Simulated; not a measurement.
```yaml
crystal:
  lattice:
    - [3.03465, 0.00000, 0.00000]
    - [0.00000, 4.39394, 0.00000]
    - [0.00000, 0.00000, 4.18800]
  atoms:
    - { symbol: Cu, position: [0.00000, 0.00000, 0.00000] }
    - { symbol: Cu, position: [0.50000, 0.50000, 0.00000] }
    - { symbol: Pd, position: [0.00000, 0.50000, 0.50000] }
    - { symbol: Pd, position: [0.50000, 0.00000, 0.50000] }
```

Space group Cmmm; a structure from a database of computed crystals, not necessarily the ambient phase; computed pressure about −14 GPa in this cell; computed without spin polarisation.

Method: DFT LDA, scalar-relativistic, plane waves, PAW.

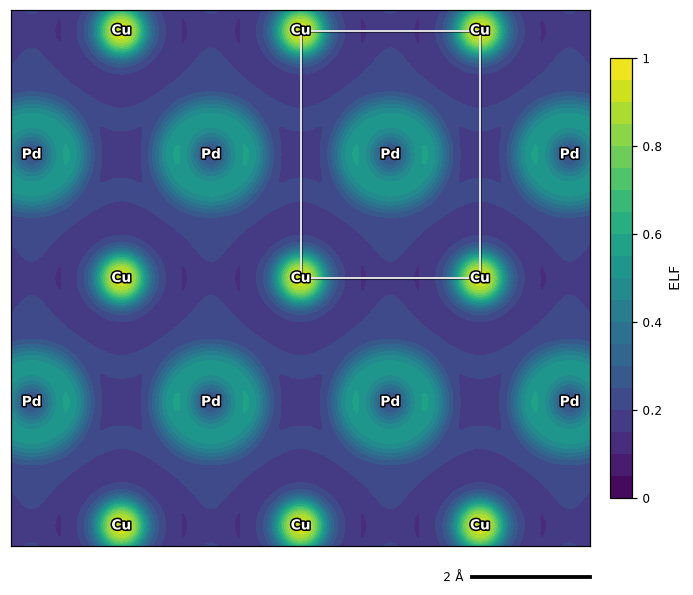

CuPd. Electron localisation function on the (010) plane of the conventional cell.

Core electrons are frozen (PAW), and the valence fields are smoothed inside the atomic spheres.

Question: Interpret the plot.

Answer: The plane passes through Cu and Pd nuclei. Cu–Pd (2.59 Å): the ELF is about 0.20 at the midpoint (no shared electron pair shows on this line). The features right at Cu and Pd lie inside the PAW spheres, where the map follows smoothed inner orbitals and isn't to be read closely.

Question: Does the calculation give a band gap?

Answer: It is metallic or semimetallic at this level of theory: no gap opens.

Run time: the LDA single point behind this (2 atoms in its input) took 42 s of wall time on one thread (processor not recorded). Command: `dft run input.yaml --threads 1 --pin off --max-ram 1228MiB --backend cpu --events-out ev --progress --plain --runs-dir out`. The program was a development build.
